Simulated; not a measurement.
# SiCN (doublet): correlated methods under varied settings

Aim: run SiCN (doublet) at one geometry under a spread of methods and options, and see what each costs and gives.

Computed with an electronic-structure code, Gaussian basis. Level: the settings change from run to run.

15 further runs of the same task are left out: 1 for a known fault of the program, 8 that didn't finish, 6 set aside as unsound or not needed.

### 1 The geometry

The geometry is a PBE0/def2-TZVP stationary point (not a proven minimum).

3 atoms, charge 0, spin multiplicity 2.

Atoms are counted from 1 here; the program's logs count them from 0.

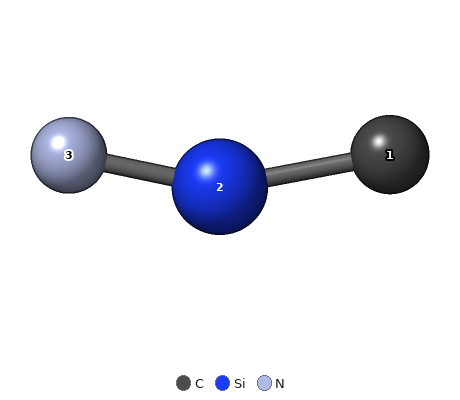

The structure; carbon dark grey, silicon blue, nitrogen light blue; atoms are numbered from 1 in the order of the file.

### 2 NEVPT2(5,4)/cc-pVDZ

File in.yaml:

```yaml
crystal:
  periodic: [false, false, false]
  atoms:
    - {symbol: C, position_ang: [0.000000, -0.176914, 1.804270]}
    - {symbol: Si, position_ang: [0.000000, 0.160791, 0.014299]}
    - {symbol: N, position_ang: [0.000000, -0.170706, -1.575828]}
basis:
  gaussian: {orbitals: cc-pVDZ}
magnetization: {spin_polarized: false, initial_magnetization: 1}
correlation: {method: sc_nevpt2, electrons: outside_noble_gas, active_space: {window: {electrons: 5, orbitals: 4}}}
accuracy: high
scf: {lower_state_search: off}
```

On the command line:

```
dft run in.yaml --threads 1 --pin off --events-out ev --progress --plain --max-ram 2393MiB
```

Log:

```text
Functional definition: HF
  name "HF"
  cite "Fock, Z. Phys. 61, 126 (1930) doi:10.1007/BF01340294"
  parent pbe
  exchange = exact_x
  correlation = 0
these checks for a lower state are left out or cut short: stability, starts, cluster_reference, orbital_swaps, neighbouring_geometries, increment
930 factors; integrals over basis functions are off by at most 4.0e-9 eV
mean field evaluation 1: about -10355.3536 eV, gradient 5.3e1 eV
mean field evaluation 2: about -10355.3651 eV, gradient 5.3e1 eV
mean field evaluation 4: about -10364.2519 eV, gradient 1.1e1 eV
mean field evaluation 8: about -10365.2456 eV, gradient 1.1e0 eV
mean field evaluation 16: about -10365.3307 eV, gradient 8.2e-7 eV
mean field -10365.33074146 eV, -380.9188788751 hartree, gradient 3.4e-8 eV, S^2 0.750000; 0 other end points of the search recorded, 0 dependent functions left out
reference -10365.33074146 eV, -380.9188788751 hartree; 14, 13 occupied and 32, 33 virtual orbitals, 930 factors
state -10366.85580329 eV, -380.9749238637 hartree
state -10366.85580329 eV, -380.9749238637 hartree; corrected -10375.18107783 eV, -381.2808720600 hartree
Total energy: -10375.18107783 eV, -381.2808720600 hartree
Checks for a lower state left out: stability, starts, cluster_reference, orbital_swaps, neighbouring_geometries, increment
```

Run time: 1.5 s. Hardware: 1 thread of Arm Neoverse V1, shared host.

From the report: 12 determinants; active occupations 1.98, 1.58, 1.02, 0.42.

### 3 MP2 on UHF/6-31G

File in.yaml:

```yaml
crystal:
  periodic: [false, false, false]
  atoms:
    - {symbol: C, position_ang: [0.000000, -0.176914, 1.804270]}
    - {symbol: Si, position_ang: [0.000000, 0.160791, 0.014299]}
    - {symbol: N, position_ang: [0.000000, -0.170706, -1.575828]}
basis:
  gaussian: {orbitals: 6-31G}
magnetization: {spin_polarized: true, initial_magnetization: 1}
correlation: {method: mp2, electrons: valence}
scf: {lower_state_search: full}
output: {forces: true}
```

Launched as before.

Log:

```text
Functional definition: HF
  name "HF"
  cite "Fock, Z. Phys. 61, 126 (1930) doi:10.1007/BF01340294"
  parent pbe
  exchange = exact_x
  correlation = 0
399 factors; integrals over basis functions are off by at most 8.8e-5 eV
mean field evaluation 1: about -10352.4951 eV, gradient 4.0e1 eV
mean field evaluation 2: about -10352.5713 eV, gradient 4.0e1 eV
mean field evaluation 4: about -10362.0634 eV, gradient 8.4e0 eV
mean field evaluation 8: about -10363.2300 eV, gradient 2.2e0 eV
mean field evaluation 16: about -10364.9221 eV, gradient 2.2e-1 eV
mean field evaluation 32: about -10363.7306 eV, gradient 5.0e-1 eV
mean field evaluation 64: about -10364.7577 eV, gradient 3.0e-1 eV
mean field evaluation 96: about -10364.6177 eV, gradient 1.6e-2 eV
mean field evaluation 128: about -10361.5147 eV, gradient 1.2e0 eV
mean field evaluation 160: about -10364.6177 eV, gradient 2.2e-6 eV
mean field evaluation 192: about -10362.5779 eV, gradient 2.7e0 eV
mean field evaluation 224: about -10363.1612 eV, gradient 6.3e-1 eV
mean field evaluation 256: about -10363.9549 eV, gradient 4.3e-1 eV
mean field evaluation 288: about -10364.2899 eV, gradient 2.3e-4 eV
mean field evaluation 320: about -10363.3830 eV, gradient 1.5e-2 eV
mean field evaluation 352: about -10363.6994 eV, gradient 6.3e-2 eV
mean field evaluation 384: about -10362.9244 eV, gradient 1.0e-2 eV
mean field evaluation 416: about -10362.9338 eV, gradient 2.5e-1 eV
mean field evaluation 448: about -10361.5470 eV, gradient 4.6e0 eV
mean field evaluation 480: about -10356.3877 eV, gradient 1.3e1 eV
mean field evaluation 512: about -10363.2658 eV, gradient 1.2e0 eV
mean field -10364.92264464 eV, -380.9038815936 hartree, gradient 2.2e-6 eV, S^2 2.438417; 20 other end points of the search recorded, 0 dependent functions left out
7 core orbitals not correlated: weight in the atoms' cores, before any rotation towards them, 1.000 or more for the frozen orbitals, at most 0.000 for the correlated occupied ones
reference -10364.92264464 eV, -380.9038815936 hartree; 7, 6 occupied and 17, 18 virtual orbitals, 399 factors
second order -3.96136907 eV of doubles, -0.00000000 eV of singles
the calculation of the forces begins
Total energy: -10368.88401370 eV, -381.0494592216 hartree
Atom 0 at     0.000000    -0.176914     1.804270 Å, force     0.000000    -0.240447     1.034404 eV/Å
Atom 1 at     0.000000     0.160791     0.014299 Å, force    -0.000000     0.902351     1.896060 eV/Å
Atom 2 at     0.000000    -0.170706    -1.575828 Å, force     0.000000    -0.661904    -2.930464 eV/Å
Dipole moment:    -0.000000     0.056997     0.347345 e Å
```

Wall time 2.8 s (1 thread of Arm Neoverse V1, shared host).

From the report: ⟨S²⟩ of the determinant 2.438 (pure doublet: 0.75). The determinant is far from a pure spin state, so its energy mixes those of several spin states (harmless only where they are near-degenerate, as at dissociation).

### 4 CCSD/cc-pVDZ

File in.yaml:

```yaml
crystal:
  periodic: [false, false, false]
  atoms:
    - {symbol: C, position_ang: [0.000000, -0.176914, 1.804270]}
    - {symbol: Si, position_ang: [0.000000, 0.160791, 0.014299]}
    - {symbol: N, position_ang: [0.000000, -0.170706, -1.575828]}
basis:
  gaussian: {orbitals: cc-pVDZ}
magnetization: {spin_polarized: true, initial_magnetization: 1}
hamiltonian: {xc: {name: PBE0}}
correlation: {method: ccsd, electrons: outside_noble_gas}
scf: {omitted_lower_state_checks: [cluster_reference]}
```

Launched as before.

Log:

```text
Functional definition: PBE0
  name "PBE0"
  cite "Adamo & Barone, J. Chem. Phys. 110, 6158 (1999) doi:10.1063/1.478522"
  cite "Perdew, Burke & Ernzerhof, Phys. Rev. Lett. 77, 3865 (1996) doi:10.1103/PhysRevLett.77.3865"
  parent pbe
  parameter a = 0.25
  parameter kappa = 0.804
  parameter beta = 0.06672455060314922
  exchange = (1 - a)*pbe_x(kappa = kappa, mu = beta*pi^2/3) + a*exact_x
  correlation = pbe_c(beta = beta)
these checks for a lower state are left out or cut short: cluster_reference
454 factors; integrals over basis functions are off by at most 7.3e-4 eV
mean field evaluation 1: about -10374.7389 eV, gradient 5.1e1 eV
mean field evaluation 2: about -10374.8004 eV, gradient 5.1e1 eV
mean field evaluation 4: about -10384.4827 eV, gradient 2.8e1 eV
mean field evaluation 8: about -10389.1502 eV, gradient 2.5e0 eV
mean field evaluation 16: about -10389.5133 eV, gradient 2.1e-1 eV
mean field evaluation 32: about -10389.5100 eV, gradient 1.4e-1 eV
mean field evaluation 64: about -10389.4453 eV, gradient 1.4e-1 eV
mean field evaluation 96: about -10389.4438 eV, gradient 2.9e-1 eV
mean field evaluation 128: about -10388.9062 eV, gradient 3.5e0 eV
mean field evaluation 160: about -10340.4252 eV, gradient 6.9e1 eV
mean field evaluation 192: about -10365.5568 eV, gradient 2.8e1 eV
mean field -10389.51439873 eV, -381.8076118876 hartree, gradient 2.7e-6 eV, S^2 1.471371; 10 other end points of the search recorded, 0 dependent functions left out
7 core orbitals not correlated: weight in the atoms' cores, before any rotation towards them, 1.000 or more for the frozen orbitals, at most 0.000 for the correlated occupied ones
reference -10366.01516291 eV, -380.9440308994 hartree; 7, 6 occupied and 32, 33 virtual orbitals, 454 factors
second order -9.68176458 eV of doubles, -0.47544911 eV of singles
cycle   1  -9.04871788 eV  change     1.1e0 eV  update   2.2e-1
cycle   2  -9.79537557 eV  change   -7.5e-1 eV  update   1.2e-1
cycle   3  -9.93760623 eV  change   -1.4e-1 eV  update   3.2e-2
cycle   4  -9.97107713 eV  change   -3.3e-2 eV  update   2.1e-2
cycle   5  -9.98160813 eV  change   -1.1e-2 eV  update   1.4e-2
cycle   6  -9.98172580 eV  change   -1.2e-4 eV  update   1.1e-2
cycle   7  -9.98202497 eV  change   -3.0e-4 eV  update   6.8e-3
cycle   8  -9.98468499 eV  change   -2.7e-3 eV  update   4.6e-3
cycle   9  -9.98742196 eV  change   -2.7e-3 eV  update   2.8e-3
cycle  10  -9.98576807 eV  change    1.7e-3 eV  update   1.5e-3
cycle  11  -9.98552122 eV  change    2.5e-4 eV  update   8.5e-4
cycle  12  -9.98625369 eV  change   -7.3e-4 eV  update   5.5e-4
cycle  13  -9.98593169 eV  change    3.2e-4 eV  update   3.5e-4
cycle  14  -9.98628693 eV  change   -3.6e-4 eV  update   2.4e-4
cycle  15  -9.98622386 eV  change    6.3e-5 eV  update   1.6e-4
cycle  16  -9.98613744 eV  change    8.6e-5 eV  update   1.1e-4
cycle  17  -9.98620805 eV  change   -7.1e-5 eV  update   7.8e-5
cycle  18  -9.98621423 eV  change   -6.2e-6 eV  update   5.4e-5
cycle  19  -9.98624944 eV  change   -3.5e-5 eV  update   4.0e-5
cycle  20  -9.98625909 eV  change   -9.6e-6 eV  update   3.1e-5
cycle  21  -9.98624949 eV  change    9.6e-6 eV  update   2.2e-5
cycle  22  -9.98624611 eV  change    3.4e-6 eV  update   1.7e-5
cycle  23  -9.98624786 eV  change   -1.8e-6 eV  update   1.3e-5
WARN: the results are in doubt because among natural orbitals full CI differs from the method by -0.298 eV
Total energy: -10376.00141077 eV, -381.3110187393 hartree
In doubt: among natural orbitals full CI differs from the method by -0.298 eV
Checks for a lower state left out: cluster_reference
```

Wall time 14 s (1 thread of Arm Neoverse V1, shared host).

From the report: ⟨S²⟩ of the determinant 1.471 (pure doublet: 0.75); correlation -9.9862 eV; T1 0.025; largest double amplitude 0.10. The determinant is far from a pure spin state, so its energy mixes those of several spin states (harmless only where they are near-degenerate, as at dissociation). The orbitals are Kohn-Sham ones, so correlation energy and T1 don't compare with those on Hartree-Fock orbitals. Mind the lines of doubt at the end of the log.

### 5 CASSCF(9,5)/cc-pVDZ

File in.yaml:

```yaml
crystal:
  periodic: [false, false, false]
  atoms:
    - {symbol: C, position_ang: [0.000000, -0.176914, 1.804270]}
    - {symbol: Si, position_ang: [0.000000, 0.160791, 0.014299]}
    - {symbol: N, position_ang: [0.000000, -0.170706, -1.575828]}
basis:
  gaussian: {orbitals: cc-pVDZ}
magnetization: {spin_polarized: false, initial_magnetization: 1}
correlation: {active_space: {window: {electrons: 9, orbitals: 5}}}
accuracy: high
```

Same command.

Log:

```text
Functional definition: HF
  name "HF"
  cite "Fock, Z. Phys. 61, 126 (1930) doi:10.1007/BF01340294"
  parent pbe
  exchange = exact_x
  correlation = 0
930 factors; integrals over basis functions are off by at most 4.0e-9 eV
mean field evaluation 1: about -10355.3536 eV, gradient 5.3e1 eV
mean field evaluation 2: about -10355.3651 eV, gradient 5.3e1 eV
mean field evaluation 4: about -10364.2519 eV, gradient 1.1e1 eV
mean field evaluation 8: about -10365.2456 eV, gradient 1.1e0 eV
mean field evaluation 16: about -10365.3307 eV, gradient 8.2e-7 eV
mean field evaluation 32: about -10364.5784 eV, gradient 1.6e-7 eV
mean field evaluation 64: about -10364.5784 eV, gradient 2.8e-8 eV
mean field evaluation 96: about -10365.3731 eV, gradient 1.4e-1 eV
mean field evaluation 128: about -10365.2572 eV, gradient 2.8e0 eV
mean field evaluation 160: about -10363.3659 eV, gradient 1.4e1 eV
mean field evaluation 192: about -10365.3592 eV, gradient 9.8e-2 eV
mean field evaluation 224: about -10364.5784 eV, gradient 1.8e-3 eV
mean field evaluation 256: about -10361.0763 eV, gradient 8.1e0 eV
mean field evaluation 288: about -10365.3393 eV, gradient 3.2e-4 eV
mean field evaluation 320: about -10365.3307 eV, gradient 2.7e-5 eV
mean field -10365.37413806 eV, -380.9204736708 hartree, gradient 3.1e-8 eV, S^2 0.750000; 14 other end points of the search recorded, 0 dependent functions left out
reference -10365.37413806 eV, -380.9204736708 hartree; 14, 13 occupied and 32, 33 virtual orbitals, 930 factors
state -10365.37413806 eV, -380.9204736708 hartree
Total energy: -10365.37413806 eV, -380.9204736708 hartree
```

It took 15 s on 1 thread of Arm Neoverse V1, shared host.

From the report: 5 determinants; active occupations 2.00, 2.00, 2.00, 2.00, 1.00. With so small a space the active step adds no correlation: the energy is the mean field's.

### 6 HF/cc-pVDZ

File in.yaml:

```yaml
crystal:
  periodic: [false, false, false]
  atoms:
    - {symbol: C, position_ang: [0.000000, -0.176914, 1.804270]}
    - {symbol: Si, position_ang: [0.000000, 0.160791, 0.014299]}
    - {symbol: N, position_ang: [0.000000, -0.170706, -1.575828]}
basis:
  gaussian: {orbitals: cc-pVDZ, fitting: {mean_field: def2-universal-jkfit}}
magnetization: {spin_polarized: true, initial_magnetization: 1}
hamiltonian: {xc: hf}
scf: {lower_state_search: light}
output: {forces: true, orbitals: {seedname: orbitals}}
```

The command is unchanged.

Log:

```text
Functional definition: HF
  name "HF"
  cite "Fock, Z. Phys. 61, 126 (1930) doi:10.1007/BF01340294"
  parent pbe
  exchange = exact_x
  correlation = 0
280 factors; integrals over basis functions are off by at most 2.9e-2 eV
mean field evaluation 1: about -10355.6882 eV, gradient 3.8e1 eV
mean field evaluation 2: about -10300.2581 eV, gradient 9.9e1 eV
mean field evaluation 4: about -10365.1465 eV, gradient 3.8e0 eV
mean field evaluation 8: about -10365.4429 eV, gradient 1.2e0 eV
mean field evaluation 16: about -10367.4244 eV, gradient 4.6e-3 eV
mean field evaluation 32: about -10366.8195 eV, gradient 1.2e-1 eV
mean field evaluation 64: about -10367.2944 eV, gradient 2.4e-1 eV
mean field evaluation 96: about -10364.7331 eV, gradient 6.2e0 eV
mean field evaluation 128: about -10366.8061 eV, gradient 1.7e0 eV
mean field evaluation 160: about -10365.0738 eV, gradient 1.3e1 eV
mean field evaluation 192: about -10363.6952 eV, gradient 1.3e1 eV
mean field evaluation 224: about -10365.3681 eV, gradient 1.1e0 eV
mean field evaluation 256: about -10365.3230 eV, gradient 8.6e-1 eV
mean field evaluation 288: about -10364.8991 eV, gradient 9.4e-1 eV
mean field evaluation 320: about -10364.5138 eV, gradient 1.5e0 eV
mean field evaluation 352: about -10366.2053 eV, gradient 2.9e0 eV
mean field evaluation 384: about -10366.9738 eV, gradient 1.0e0 eV
mean field evaluation 416: about -10366.9559 eV, gradient 1.0e0 eV
mean field -10367.42445049 eV, -380.9958212629 hartree, gradient 5.1e-6 eV, S^2 2.484675; 12 other end points of the search recorded, 0 dependent functions left out
the calculation of the forces begins
reference -10367.42445049 eV, -380.9958212629 hartree; 14, 13 occupied and 32, 33 virtual orbitals, 280 factors
Total energy: -10367.42445049 eV, -380.9958212629 hartree
Atom 0 at     0.000000    -0.176914     1.804270 Å, force     0.000000    -0.512303     0.128129 eV/Å
Atom 1 at     0.000000     0.160791     0.014299 Å, force    -0.000000     1.522353     2.081147 eV/Å
Atom 2 at     0.000000    -0.170706    -1.575828 Å, force    -0.000000    -1.010049    -2.209276 eV/Å
Dipole moment:     0.000000    -0.037365     0.192689 e Å
```

Run time: 3.7 s. Hardware: 1 thread of Arm Neoverse V1, shared host.

From the report: ⟨S²⟩ of the determinant 2.485 (pure doublet: 0.75). The determinant is far from a pure spin state, so its energy mixes those of several spin states (harmless only where they are near-degenerate, as at dissociation).

### 7 NEVPT2(5,7)/cc-pVDZ

File in.yaml:

```yaml
crystal:
  periodic: [false, false, false]
  atoms:
    - {symbol: C, position_ang: [0.000000, -0.176914, 1.804270]}
    - {symbol: Si, position_ang: [0.000000, 0.160791, 0.014299]}
    - {symbol: N, position_ang: [0.000000, -0.170706, -1.575828]}
basis:
  gaussian: {orbitals: cc-pVDZ}
magnetization: {spin_polarized: false, initial_magnetization: 1}
correlation: {method: sc_nevpt2, electrons: valence, active_space: {window: {electrons: 5, orbitals: 7}, states: [{multiplicity: 2, weights: [0.5, 0.5]}, {multiplicity: 4, weights: [1]}]}}
scf: {lower_state_search: full}
output: {forces: true}
```

The command is unchanged.

Log:

```text
Functional definition: HF
  name "HF"
  cite "Fock, Z. Phys. 61, 126 (1930) doi:10.1007/BF01340294"
  parent pbe
  exchange = exact_x
  correlation = 0
842 factors; integrals over basis functions are off by at most 2.1e-7 eV
mean field evaluation 1: about -10355.3635 eV, gradient 5.3e1 eV
mean field evaluation 2: about -10355.3675 eV, gradient 5.3e1 eV
mean field evaluation 4: about -10364.2537 eV, gradient 1.1e1 eV
mean field evaluation 8: about -10365.2462 eV, gradient 1.1e0 eV
mean field evaluation 16: about -10365.3307 eV, gradient 9.1e-6 eV
mean field evaluation 32: about -10364.5774 eV, gradient 3.1e-1 eV
mean field evaluation 64: about -10364.5784 eV, gradient 2.6e-6 eV
mean field evaluation 96: about -10365.3725 eV, gradient 7.3e-2 eV
mean field evaluation 128: about -10365.3692 eV, gradient 6.4e-1 eV
mean field evaluation 160: about -10365.3396 eV, gradient 1.0e-1 eV
mean field evaluation 192: about -10365.3731 eV, gradient 1.3e-1 eV
mean field evaluation 224: about -10361.9457 eV, gradient 1.0e1 eV
mean field evaluation 256: about -10364.7439 eV, gradient 7.2e0 eV
mean field evaluation 288: about -10317.4851 eV, gradient 7.1e1 eV
mean field evaluation 320: about -10364.5827 eV, gradient 5.5e-3 eV
mean field evaluation 352: about -10364.5580 eV, gradient 9.6e-1 eV
mean field evaluation 384: about -10364.5784 eV, gradient 3.2e-6 eV
mean field -10365.37413798 eV, -380.9204736677 hartree, gradient 3.7e-9 eV, S^2 0.750000; 20 other end points of the search recorded, 0 dependent functions left out
reference -10365.37413798 eV, -380.9204736677 hartree; 14, 13 occupied and 32, 33 virtual orbitals, 842 factors
state -10368.33181186 eV, -381.0291661783 hartree
state -10368.07950059 eV, -381.0198939100 hartree
state -10368.33181186 eV, -381.0291661783 hartree; corrected -10375.54634316 eV, -381.2942953130 hartree
state -10368.07950059 eV, -381.0198939100 hartree; corrected -10375.49391012 eV, -381.2923684345 hartree
state -10367.67116827 eV, -381.0048879739 hartree
state -10367.67116827 eV, -381.0048879739 hartree; corrected -10374.84660277 eV, -381.2685803282 hartree
state -10368.24215875 eV, -381.0258714872 hartree
state -10367.29492253 eV, -380.9910611982 hartree
state -10368.24215875 eV, -381.0258714872 hartree; corrected -10375.26870663 eV, -381.2840923589 hartree
state -10367.29492253 eV, -380.9910611982 hartree; corrected -10374.45885900 eV, -381.2543310074 hartree
state -10368.05733013 eV, -381.0190791607 hartree
state -10368.05733013 eV, -381.0190791607 hartree; corrected -10374.93911525 eV, -381.2719800990 hartree
state -10368.33181186 eV, -381.0291661783 hartree; corrected -10375.54634316 eV, -381.2942953130 hartree
state -10368.07950059 eV, -381.0198939100 hartree; corrected -10375.49391012 eV, -381.2923684345 hartree
state -10367.67116827 eV, -381.0048879739 hartree; corrected -10374.84660277 eV, -381.2685803282 hartree
the calculation of the forces begins
Total energy: -10375.18336470 eV, -381.2809561010 hartree
Atom 0 at     0.000000    -0.176914     1.804270 Å, force    -0.000000     0.160271     0.920022 eV/Å
Atom 1 at     0.000000     0.160791     0.014299 Å, force     0.000000    -0.183659     0.770455 eV/Å
Atom 2 at     0.000000    -0.170706    -1.575828 Å, force    -0.000000     0.023388    -1.690477 eV/Å
Dipole moment:     0.000000     0.249043     0.012957 e Å
```

It took 19 s on 1 thread of Arm Neoverse V1, shared host.

From the report: 372 determinants; active occupations (of the averaged states) 1.83, 1.38, 0.82, 0.82, 0.09, 0.05, 0.01.

### 8 NEVPT2(7,6)/STO-3G

File in.yaml:

```yaml
crystal:
  periodic: [false, false, false]
  atoms:
    - {symbol: C, position_ang: [0.000000, -0.176914, 1.804270]}
    - {symbol: Si, position_ang: [0.000000, 0.160791, 0.014299]}
    - {symbol: N, position_ang: [0.000000, -0.170706, -1.575828]}
basis:
  gaussian: {orbitals: STO-3G}
magnetization: {spin_polarized: false, initial_magnetization: 1}
correlation: {method: sc_nevpt2, electrons: valence, active_space: {window: {electrons: 7, orbitals: 6}}}
```

Launched as before.

Log:

```text
Functional definition: HF
  name "HF"
  cite "Fock, Z. Phys. 61, 126 (1930) doi:10.1007/BF01340294"
  parent pbe
  exchange = exact_x
  correlation = 0
225 factors; integrals over basis functions are off by at most 3.3e-5 eV
mean field evaluation 1: about -10228.8538 eV, gradient 5.3e1 eV
mean field evaluation 2: about -10228.8744 eV, gradient 5.3e1 eV
mean field evaluation 4: about -10240.6124 eV, gradient 1.2e1 eV
mean field evaluation 8: about -10241.5501 eV, gradient 8.4e-1 eV
mean field evaluation 16: about -10241.5829 eV, gradient 5.4e-6 eV
mean field evaluation 32: about -10241.7371 eV, gradient 7.2e-6 eV
mean field evaluation 64: about -10241.5829 eV, gradient 2.1e-4 eV
mean field evaluation 96: about -10240.4435 eV, gradient 2.9e0 eV
mean field evaluation 128: about -10239.5043 eV, gradient 1.8e0 eV
mean field evaluation 160: about -10232.6947 eV, gradient 4.3e0 eV
mean field evaluation 192: about -10236.6582 eV, gradient 8.0e0 eV
mean field -10241.73710487 eV, -376.3768965054 hartree, gradient 2.8e-6 eV, S^2 0.750000; 15 other end points of the search recorded, 0 dependent functions left out
reference -10241.73710487 eV, -376.3768965054 hartree; 14, 13 occupied and 5, 6 virtual orbitals, 225 factors
state -10245.50085352 eV, -376.5152117169 hartree
state -10245.50085352 eV, -376.5152117169 hartree; corrected -10247.48849401 eV, -376.5882561576 hartree
Total energy: -10247.48849401 eV, -376.5882561576 hartree
```

It took 2.5 s on 1 thread of Arm Neoverse V1, shared host.

From the report: 152 determinants; active occupations 1.99, 1.80, 1.79, 1.01, 0.21, 0.20.

(Continued in part 2 of 2.)
